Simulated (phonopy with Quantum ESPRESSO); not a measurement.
# Atomic motion in the optical modes of Si

Si in the tetragonal space group I4₁/amd, with a = 4.756 Å and c = 2.619 Å. Drawn are two of the zone-centre modes. The arrows give direction and relative size of each atom's displacement. Modes computed with LDA in Quantum ESPRESSO and phonopy from the forces in 1 × 1 × 1 supercells with displaced atoms (20 × 20 × 20 k-points for the unit cell).

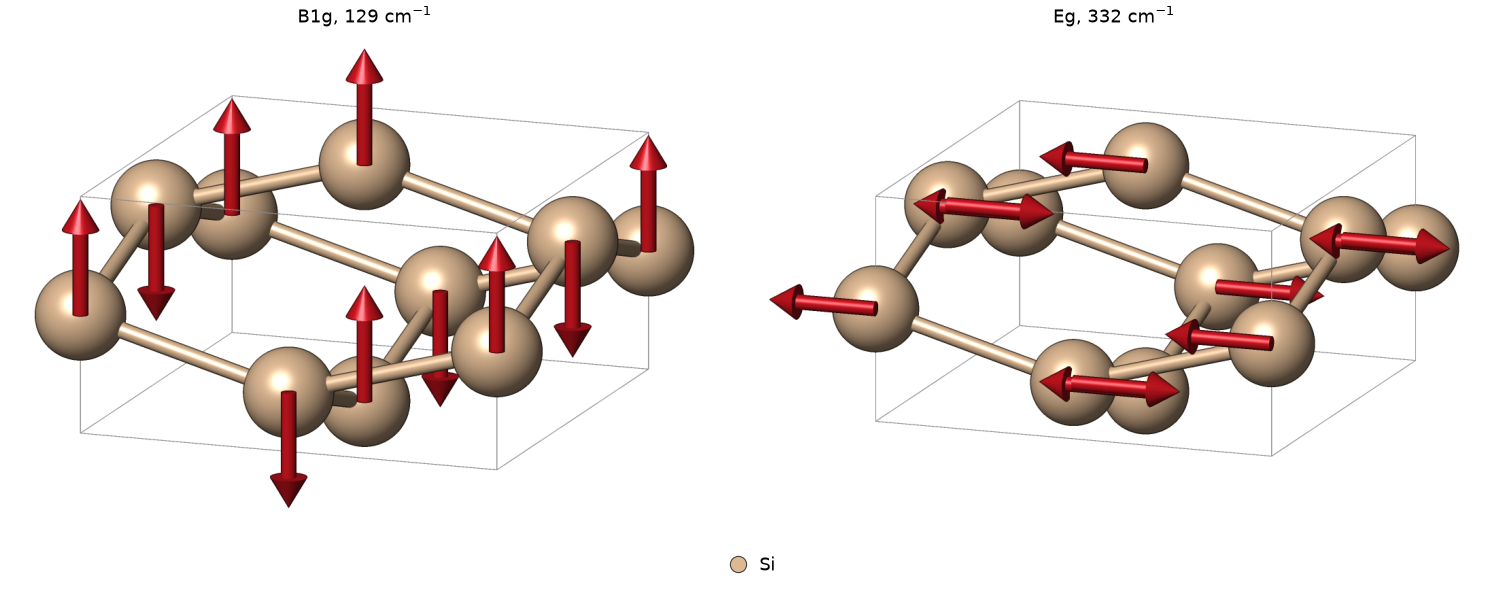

The B1g mode at 129 cm⁻¹. The Eg mode at 332 cm⁻¹ is twofold, so the motion can also point elsewhere.

This is not the usual form of Si, which has the space group Fd3̄m.

Cost of the run (Quantum ESPRESSO, forces on displaced supercells, LDA, Si, 2 atoms, k-mesh 20×20×20, supercell 1×1×1): 3.3 min of wall time on 2 threads of Arm Neoverse V2, shared host.

[This study's Quantum ESPRESSO runs used version 7.5.]
